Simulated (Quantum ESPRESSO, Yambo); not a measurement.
Two runs on BiOCl (P4/nmm).

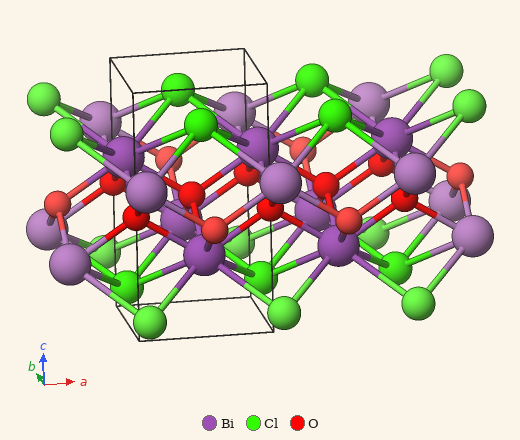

The structure (bismuth purple, chlorine green, oxygen red). 2×1×1 cells are drawn. Some periodic images of atoms are drawn too.

The structure is tetragonal, space group P4/nmm (No. 129). Conventional cell: a = 3.886 Å, b = 3.886 Å, c = 7.349 Å, α = 90.00°, β = 90.00°, γ = 90.00°. Nearest to Bi lie 4 O at 2.31 Å and 4 Cl at 3.06 Å. Nearest to Cl lie 4 Bi at 3.06 Å. Nearest to O lie 4 Bi at 2.31 Å. Farther neighbours and most contacts between anions are not listed.

```
Bi Cl O
1.0
     3.88551    0.00000    0.00000
     0.00000    3.88551    0.00000
     0.00000    0.00000    7.34890
Bi Cl O
2 2 2
Direct
  0.50000 0.00000 0.32904
  0.00000 0.50000 0.67096
  0.00000 0.50000 0.14720
  0.50000 0.00000 0.85280
  0.00000 0.00000 0.50000
  0.50000 0.50000 0.50000
```

The cell and positions come from the Crystallography Open Database and are kept as given unless a step says otherwise. Spin-orbit coupling is left out unless a run names it.

The first (Yambo, G0W0 on PBEsol, norm-conserving files, 4×4×2 mesh, 171 bands, screening to 122.5 eV, Godby-Needs plasmon pole) moved the gap on the mesh from 2.63 eV to 3.75 eV.

What gap does the second give (Yambo, one-shot COHSEX on PBEsol, norm-conserving files, 4×4×2 mesh, 171 bands, screening to 122.5 eV, static)?

4.58 eV, that is +0.83 eV from the first. The static limit lacks the factor Z and usually overshoots.

In the one-shot COHSEX run levels were corrected at 3 k points alone, so a gap called «on the mesh» is the least over those, and an edge elsewhere would be missed.

A denser mesh or path gives a starting gap of 2.55 eV: the GW mesh misses a band edge, so its gaps are not the fundamental one.

Measured cost of this study's runs, whether or not they are used above (PBEsol, BiClO, 6 atoms, cutoff 76 Ry), all on 4 MPI ranks of Arm Neoverse V2, shared host:

| program | run | k-mesh | bands | wall time |
| --- | --- | --- | --- | --- |
| Quantum ESPRESSO's pw.x | SCF | 6×6×4 | – | 56 s |
| Quantum ESPRESSO's pw.x | states at fixed density | 4×4×2 | 367 | 2.5 min |

Each time is that of one step. Some steps read the files of earlier runs, which need not all be listed here.

[Paths, hosts, dates, memory and timing lines, banners, echoed tables and standing remarks are left out of the program output.]

[Logs are printed without paths, hosts, clocks, repeated set-up lines and the standing remarks that a program may print on its own settings, such as how far it seeks lower states.]

[Runs of the session that timed out or met a known fault of the program may be left out.]

[Hosts, paths, dates, database ids (printed as entryN), source tags and the programs' standing remarks are cut or masked in the printed files.]

[This study's Quantum ESPRESSO runs used version 7.5.]
